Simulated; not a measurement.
# AlAs: what strain does to the gap

AlAs (space group F4̄3m, No. 216); a = 5.677 Å. The plane perpendicular to [001] was stretched or squeezed and the cell left free along [001], as in a thin film on a substrate; bands by the unnamed code with r²SCAN and spin–orbit coupling. The gap is that between the band edges, searched over the whole zone.

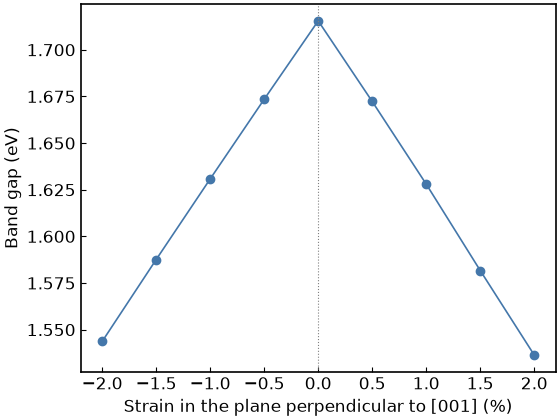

Strain of either sign narrows the gap from its 1.72 eV at rest: compression by 84 meV per percent, stretching by 86 meV per percent, taken from the steps next to rest. The kink at zero comes from the cubic symmetry: levels that coincide at rest part under strain, and one of them always moves into the gap. Gaps from r²SCAN tend to fall short of measured ones.

Unless a measurement is named, the values are calculated.

Wall times in the study that this comes from, which may hold more runs than are used here (unnamed code, r2SCAN, spin-orbit, AlAs, 2 atoms, k-mesh 6×6×6, cutoff 500 eV), all on 4 threads of Intel Xeon at 2.50GHz (Skylake/Cascade Lake), shared host:

| run | dense mesh | runs | wall time |
| --- | --- | --- | --- |
| SCF | – | 16 | 7.4 to 14 s each |
| cell relaxation | – | 2 | 16 to 28 s each |
| SCF, dense-mesh levels and bands, from a saved state | 12×12×12 | 9 | 23 to 48 s each |
| SCF and states at listed k-points, from a saved state | – | 9 | 29 to 40 s each |

Each time is that of one step. Some steps read the files of earlier runs, which need not all be listed here.
